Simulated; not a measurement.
# A sum rule for CdS

Greenockite (CdS), space group P6₃mc (No. 186), with a = 4.150 Å and c = 6.737 Å. The run used PBE, for independent particles, on a mesh of 9 × 9 × 5 k-points, with Gaussian lines of 0.25 eV full width. The field points along the optic axis.

All transitions between bands add to the electrons' share of the dielectric constant, ε∞, each weighted by the inverse of its energy.

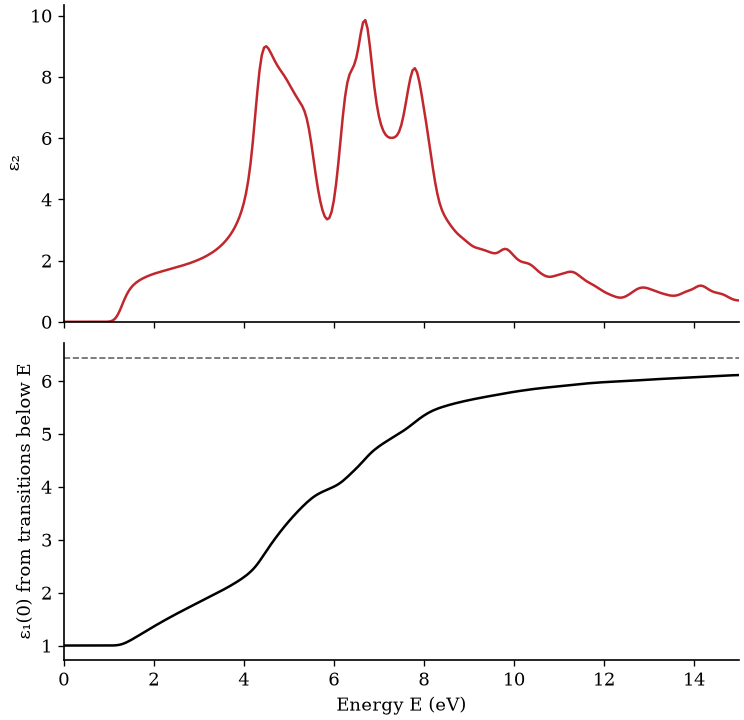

The lower curve adds up the transitions by ε₁(0) = 1 + (2/π) ∫ ε₂(E)/E dE, from zero to the energy on the axis. The dashed line marks where the run's own curve of ε₁ starts, 6.44. Half of what exceeds 1 is reached at 5.4 eV; transitions above 8 eV add 1.10. The integral ends at 6.11, so a small part comes from transitions beyond the plot. Weighted with E instead of 1/E, the same integral counts electrons: up to 15 eV it comes to 7.2 electrons for each CdS.

Without local fields ε∞ as a rule comes out larger than with them. The attraction between electron and hole is left out; it would move strength to lower energies. PBE as a rule gives too small a gap, and with it too large a dielectric constant.

Unless a measurement is named, the values are calculated.

Run time: 58 s on 4 threads of Arm Neoverse V1, shared host (SCF and optical response, PBE, CdS, 4 atoms, k-mesh 6×6×4, cutoff 420 eV, dense mesh 9×9×5).
